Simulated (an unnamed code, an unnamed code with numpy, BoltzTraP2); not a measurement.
# TePb: band edges, effective masses and transport, part 2 of 3

Wanted: the gap, valleys, effective masses and constant-relaxation-time transport of TePb.

unnamed code; DFT LDA, scalar-relativistic, plane waves, PAW.

So far, gap on the ground-state mesh (eV): step 2 (a first look on a coarse mesh) 0.651; step 3 (k-mesh 8×8×8, smearing width 0.02 eV) 0.651.

### 7. Curvature at the band edges

Central differences along 13 directions give the curvature at each extremum. Two step lengths are used, which the caption names.

File input.yaml:

```yaml
crystal:
  lattice:
    - [0.0, 3.231, 3.231]
    - [3.231, 0.0, 3.231]
    - [3.231, 3.231, 0.0]
  atoms:
    - { symbol: Te, position: [0.5, 0.5, 0.5] }
    - { symbol: Pb, position: [0.0, 0.0, 0.0] }
kpoints:
  mp_grid: { grid: [8, 8, 8] }
hamiltonian:
  xc: lda
scf:
  occupations: { method: gaussian, width: 0.01 }
  n_extra_bands: 8
output:
  eigenvalues: true
  eigenstates:
    kpoints:
      - [0.0, 0.0, -0.5]
      - [0.0, 0.004113837, -0.495886163]
      - [0.004113837, 0.0, -0.495886163]
      - [0.004113837, 0.004113837, -0.5]
      - [0.002908922, 0.002908922, -0.494182156]
      - [-0.002908922, 0.002908922, -0.5]
      - [0.002908922, 0.005817844, -0.497091078]
      - [-0.002908922, 0.0, -0.497091078]
      [... 151 more points cut here ...]
checkpoint:
  read: start.run
  write: ck
  compress: false
  write_wavefunctions: false
  write_every: 100000
```

Command:

```console
> dft run input.yaml --threads 4 --pin off --max-ram 9216MiB --backend cpu --events-out ev --progress --plain --runs-dir out
```

Numbers of over 12 decimals in the logs are rounded to 6 here.

The log of the run:

```text
[...]
Crystal: 2 atoms, lattice volume = 67.459 Å³
Basis set: ecut = 420 eV, 1363 PW (Γ)
Bands: 23, of which v1, the nominal top of the filled ones, is band 15 counted from 1 (14 counted from 0)
Symmetry: 48 space group operations
[...]
k-points: 29 of 512
[...]
SCF iter   2: F=-18430.255074 eV  HF=-18430.255074 eV  |F-HF|=6.29e-10  |Δ(HF+E_count)|=   6.00e-8  Δρ=2.81e-6  dr2=3.72e-9  ethr=5.22e-11  ⟨swp⟩=5.7  Hψ=2519  notcnv=0
SCF 1 converged in 2 iterations: F = -18430.255074 eV  dr2 = 3.72e-9
[...]
SCF converged after 2 iterations
Free energy (F): -18430.255074 eV
[...]
Internal energy: -18430.255074 eV  (E = F + TS)
E sigma→0 (E₀):  -18430.255074 eV
Fermi energy:    8.666163 eV
[...]
--- Band table (eV; the first three rows and the last of 29) ---
  k-point 0: bands = [... 11 lower, 2.6175, 7.0242, 7.0242, 7.0242, 12.3505, 12.3505, 12.3505, 14.2036, ... 4 higher]
  k-point 1: bands = [... 11 lower, 2.1975, 7.0652, 7.0652, 7.2530, 11.5788, 11.7735, 11.7735, 13.9988, ... 4 higher]
  k-point 2: bands = [... 11 lower, 1.2445, 7.1928, 7.1928, 7.6816, 10.3996, 10.7588, 10.7588, 14.2870, ... 4 higher]
  k-point 28: bands = [... 11 lower, 0.2872, 4.5732, 4.5732, 8.0143, 9.9492, 13.5443, 13.5443, 15.1477, ... 4 higher]
```

Elapsed: 3.2 s, on 4 threads of Arm Neoverse V1, shared host; peak memory 0.38 GiB; 12 s of CPU time.

Numbers from this step:

* gap: 0.6506 eV
* least direct gap at the extrema: 0.6506 eV

Principal masses from central differences at 0.008 and 0.03 1/Å; none where several bands meet, where no mass tensor could be fitted or where the gap at the point is too small for a parabola. Band extrema:

```
      band     point  k1      k2       k3  valleys in the zone  degeneracy  E - E_VBM (eV)  direct gap there (eV)  m1 (m_e)  m2 (m_e)  m3 (m_e)  DOS mass of one valley (m_e)  conductivity mass (m_e)  non-parabolicity (1/eV)
conduction         L   0       0     -0.5                    4           1          0.6506                 0.6506    0.0953    0.0953     0.263                         0.134                    0.121                      1.7
   valence         L   0       0     -0.5                    4           1               0                 0.6506    0.0748    0.0748     0.389                          0.13                    0.102                      1.7
   valence  Γ-K 0.50   0  0.1886  -0.1869                   12           1         -0.1238                  1.381    0.0767     0.173      3.25                         0.351                    0.157                      1.3
```

Cartesian directions of the cell. Directional masses, by row:

```
      band     point  branch from the edge  offset from the edge (eV)  m along 100 (m_e)  m along 010 (m_e)  m along 001 (m_e)  m along 110 (m_e)  m along 101 (m_e)  m along 011 (m_e)  m along 111 (m_e)
conduction         L                     1                          0              0.122              0.122              0.122              0.166             0.0952             0.0952              0.102
   valence         L                     1                          0              0.103              0.103              0.103              0.162             0.0748             0.0748              0.082
   valence  Γ-K 0.50                     1                          0                3.3              0.107              0.107              0.205              0.207             0.0766              0.114
```

The band alignment (eV, zero at the valence-band maximum):

```
                  energy (eV)
    conduction L         0.65
       valence L         0.00
valence Γ-K 0.50        -0.12
```

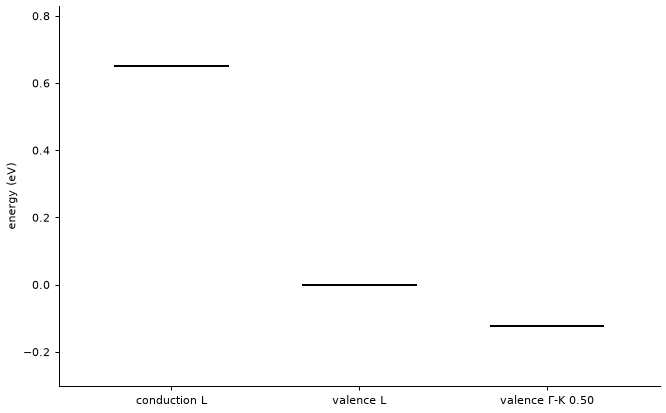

Band alignment.

The refined gap is 0.651 eV, within a few meV of the value on the ground-state mesh. Spin–orbit coupling is left out, and with these heavy atoms it can move the edges and change the masses.

### 8. Transport from the interpolated bands

The bands are interpolated by star functions and summed on a fine mesh. With rigid bands and one relaxation time τ, the Seebeck coefficient is free of τ and the conductivities scale with it.

This step: DFT LDA, scalar-relativistic, plane waves, PAW (unnamed code with numpy post-processing).

Numbers from this step:

* hole density-of-states mass at 300 K: 0.38 m_e, all valleys
* electron density-of-states mass at 300 K: 0.333 m_e, all valleys; rough where light
* gap used: 0.6506 eV

Rigid bands, constant relaxation time; rows that the mesh does not resolve are left out; x, y and z agree. Transport, by row, the first 40 of 47 rows:

```
T (K)  doping (cm^-3, + holes)  mu - E_VBM (eV)  S x (uV/K)  sigma/tau x (1/(Ω m s))  kappa_e/tau x (W/(m K s))  S² sigma/tau x (W/(m K² s))  R_H, B along z (cm³/C)  Lorenz number (1e-8 V²/K²)  conductivity mass (m_e)  minority/majority carriers  mean S with tau ~ 1/DOS (uV/K)
  300                 -1.00e21            1.074       -51.7                  1.05e20                    8.09e14                      2.80e11                 3.62e-4                        2.57                    0.268                    5.40e-21                            -9.7
  300                 -3.00e20            0.913       -58.9                  3.40e19                    2.51e14                      1.18e11                 -0.0107                        2.46                    0.248                    9.00e-18                           -18.9
  300                 -1.00e20           0.8114       -81.1                  1.30e19                    9.80e13                      8.59e10                 -0.0439                         2.5                    0.216                    1.40e-15                           -15.3
  300                 -3.00e19           0.7334      -118.4                  4.78e18                    3.34e13                      6.71e10                  -0.178                        2.33                    0.177                    9.40e-14                           -49.1
  300                 -3.00e18            0.643      -266.9                  5.78e17                    3.54e12                      4.11e10                   -1.94                        2.04                    0.146                    3.10e-11                          -193.7
  300                 -1.00e18           0.6116      -356.4                  1.97e17                    1.18e12                      2.50e10                   -5.85                           2                    0.143                    3.10e-10                          -283.2
  300                 -1.00e17           0.5506      -552.4                  1.99e16                    1.18e11                       6.06e9                   -58.6                        1.98                    0.142                     3.30e-8                          -479.4
  300                  1.00e17           0.1052       603.8                  2.07e16                    1.96e11                       7.56e9                      54                        3.15                    0.136                     3.30e-8                           492.4
  300                  1.00e18           0.0447       408.8                  2.06e17                    1.96e12                      3.43e10                    5.38                        3.18                    0.137                    3.20e-10                             296
  300                  3.00e18           0.0141       321.5                  6.06e17                    5.87e12                      6.26e10                    1.78                        3.23                     0.14                    3.30e-11                           205.9
  300                  1.00e19          -0.0233       240.7                  1.92e18                    1.94e13                      1.11e11                   0.522                        3.38                    0.147                    2.30e-12                           115.7
  300                  3.00e19          -0.0638       194.8                  5.20e18                    5.41e13                      1.98e11                   0.164                        3.46                    0.162                    1.60e-13                            48.5
  300                  1.00e20          -0.1135       169.9                  1.52e19                    1.31e14                      4.38e11                   0.043                        2.89                    0.186                    7.00e-15                               0
  300                  3.00e20          -0.1632         129                  4.10e19                    2.76e14                      6.83e11                  0.0124                        2.25                    0.206                    3.40e-16                            12.5
  300                  1.00e21          -0.2406        73.9                  1.15e20                    8.41e14                      6.31e11                 0.00256                        2.43                    0.244                    5.10e-18                            22.4
  600                 -1.00e21            1.056      -101.9                  1.07e20                    1.79e15                      1.11e12                 2.52e-4                        2.79                    0.263                    6.20e-11                           -21.5
  600                 -3.00e20           0.8925      -122.9                  3.37e19                    5.64e14                      5.09e11                -0.00827                        2.79                    0.251                     4.80e-9                           -34.2
  600                 -1.00e20           0.7822      -161.8                  1.25e19                    2.03e14                      3.27e11                 -0.0394                        2.71                    0.226                     1.20e-7                             -58
  600                 -3.00e19           0.6908      -226.4                  4.18e18                    6.55e13                      2.14e11                   -0.16                        2.61                    0.202                     2.40e-6                          -119.9
  600                 -1.00e19            0.623      -304.5                  1.47e18                    2.25e13                      1.37e11                  -0.512                        2.55                    0.191                     2.70e-5                          -198.8
  600                 -3.00e18           0.5564        -401                  4.53e17                    7.04e12                      7.28e10                   -1.75                        2.59                    0.187                     3.20e-4                          -296.2
  600                 -1.00e18           0.4984      -489.4                  1.53e17                    2.97e12                      3.66e10                   -5.23                        3.24                    0.185                       0.003                          -387.2
  600                 -1.00e17           0.3898      -422.5                  2.24e16                    5.03e12                       3.99e9                   -26.7                        37.5                        -                        0.19                          -466.6
  600                  1.00e17           0.3052       543.7                  2.12e16                    5.33e12                       6.26e9                    16.2                        41.9                        -                        0.19                           205.1
  600                  1.00e18           0.1971       645.8                  1.41e17                    3.34e12                      5.90e10                     4.1                        3.94                      0.2                       0.003                           440.1
  600                  3.00e18           0.1401       557.2                  4.21e17                    7.96e12                      1.31e11                    1.38                        3.15                    0.201                     3.30e-4                           355.2
  600                  1.00e19           0.0769       457.7                  1.39e18                    2.52e13                      2.91e11                   0.407                        3.02                    0.203                     2.90e-5                             256
  600                  3.00e19           0.0177       371.9                  4.08e18                    7.13e13                      5.65e11                    0.13                        2.91                    0.207                     3.10e-6                           170.4
  600                  1.00e20          -0.0512       288.1                  1.30e19                    2.08e14                      1.08e12                   0.035                        2.67                    0.217                     2.50e-7                              92
  600                  3.00e20          -0.1207       219.4                  3.64e19                    5.30e14                      1.75e12                 0.00957                        2.43                    0.232                     2.10e-8                            49.7
  600                  1.00e21          -0.2135         152                  1.09e20                    1.53e15                      2.52e12                  0.0016                        2.35                    0.258                     1.10e-9                            43.9
  900                 -1.00e21            1.027      -149.7                  1.09e20                    2.78e15                      2.45e12                 2.09e-4                        2.83                    0.258                     3.00e-7                           -38.7
  900                 -3.00e20           0.8562      -189.6                  3.37e19                    9.40e14                      1.21e12                -0.00568                         3.1                    0.251                     9.00e-6                           -60.9
  900                 -1.00e20           0.7334      -243.2                  1.20e19                    3.40e14                      7.07e11                 -0.0296                        3.16                    0.236                     1.30e-4                          -106.3
  900                 -3.00e19            0.622        -321                  3.79e18                    1.17e14                      3.90e11                  -0.121                        3.42                    0.224                      0.0018                          -184.1
  900                 -1.00e19           0.5319      -387.5                  1.33e18                    6.85e13                      2.00e11                  -0.369                        5.73                    0.216                       0.017                          -264.5
  900                 -3.00e18           0.4475        -342                  5.18e17                    9.71e13                      6.06e10                   -0.82                        20.8                        -                        0.15                          -318.8
  900                 -1.00e18           0.4011      -148.4                  3.64e17                    1.28e14                       8.02e9                  -0.763                        39.2                        -                        0.49                          -292.1
  900                 -1.00e17           0.3759        20.7                  3.37e17                    1.37e14                       1.45e8                  -0.467                        45.3                        -                        0.93                            -237
  900                  1.00e17           0.3702        62.3                  3.35e17                    1.38e14                       1.30e9                  -0.381                        45.6                        -                        0.93                          -219.3
```

Mean of the diagonal. Table of Seebeck coefficient by p-type doping:

```
p-type doping (cm^-3)  300 K (μV/K)  600 K (μV/K)  900 K (μV/K)
               1.0e17           604           544          62.3
               1.0e18           409           646           240
               3.0e18           322           557           463
               1.0e19           241           458           534
               3.0e19           195           372           466
               1.0e20           170           288           370
               3.0e20           129           219           286
               1.0e21          73.9           152           202
```

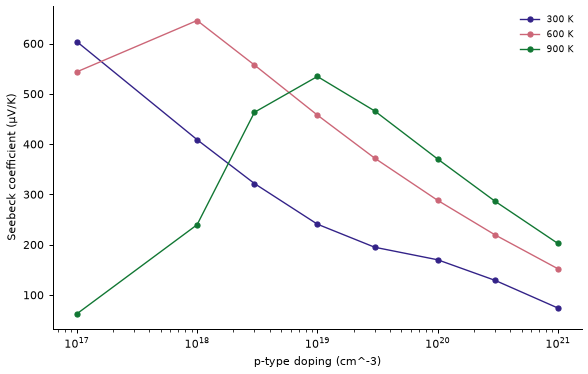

Seebeck coefficient, plotted against p-type doping.

The density of states has structure finer than the step of the table below, so its rows give means over 0.2 eV, whole bins alone (the curve runs from -1.5 to 2.14 eV). Peaks (eV: height): -1.32: 1.99, -0.44: 3.18, 1.54: 2.05.

Table of density of states by energy, zero at the valence-band maximum; means over each step:

```
energy (eV)  density of states (states/eV/cell)
       -1.4                                1.87
       -1.2                                1.79
       -1.0                                1.78
       -0.8                                1.60
       -0.6                                1.48
       -0.4                                2.29
       -0.2                               0.560
        0.0                              0.0120
        0.2                                   0
        0.4                                   0
        0.6                             0.00285
        0.8                              0.0822
        1.0                               0.304
        1.2                               0.866
        1.4                                1.69
        1.6                                1.86
        1.8                                1.47
        2.0                                1.32
```

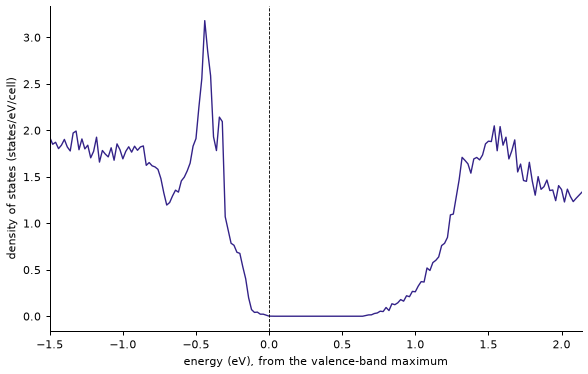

Density of states, plotted against energy.

The hot, lightly doped rows show conduction by both carriers. Its onset is set by the gap, which a semilocal level does not get right.

Settings: bands on 18×18×18 points, 1247 star functions (5 a point), sums on 108×108×108; no shift of the gap.

The thermal density-of-states mass of electrons, 0.33 mₑ, agrees with 0.34 mₑ from the curvature and the valley count.

(Continued in part 3 of 3.)

[Launcher and loader lines and one remark on files are left out of these logs.]

[Logs are printed without paths, hosts, clocks, repeated set-up lines and the standing remarks that a program may print on its own settings, such as how far it seeks lower states.]

[Hosts, paths, dates, database ids (printed as entryN), source tags and the programs' standing remarks are cut or masked in the printed files.]
